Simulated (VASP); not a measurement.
# Band structure of PbF₂, by element

Fluorocronite (PbF₂) in the cubic space group Fm3̄m, a = 6.018 Å. Computed with LDA in VASP (7 × 7 × 7 k-points). The size of the dots shows how much of each state lies on each element, as shares of the weight projected on atoms.

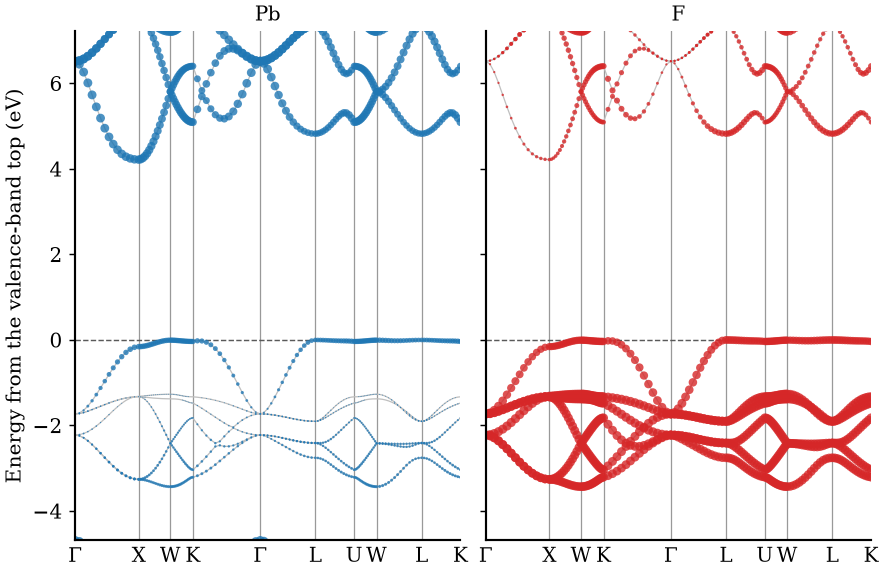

At the valence-band top, at L, 74 % of the weight lies on F and 26 % on Pb. At the conduction-band bottom, at X, 86 % of the weight lies on Pb and 14 % on F. Along this path the valence-band top lies at L and the conduction-band bottom at X. That makes an indirect gap of 4.22 eV. Vertical transitions start at 4.37 eV, at X. Another maximum, at W, lies only 4 meV lower. Gaps from LDA tend to fall short of measured ones, often by a third or more. The run leaves out spin–orbit coupling, which for Pb splits and shifts bands noticeably.

The run (VASP, SCF and bands, LDA, PbF2, 3 atoms, k-mesh 7×7×7, cutoff 520 eV) took 28 s on 4 MPI ranks of Intel Xeon Platinum 8259CL at 2.50GHz (Skylake/Cascade Lake), shared host.
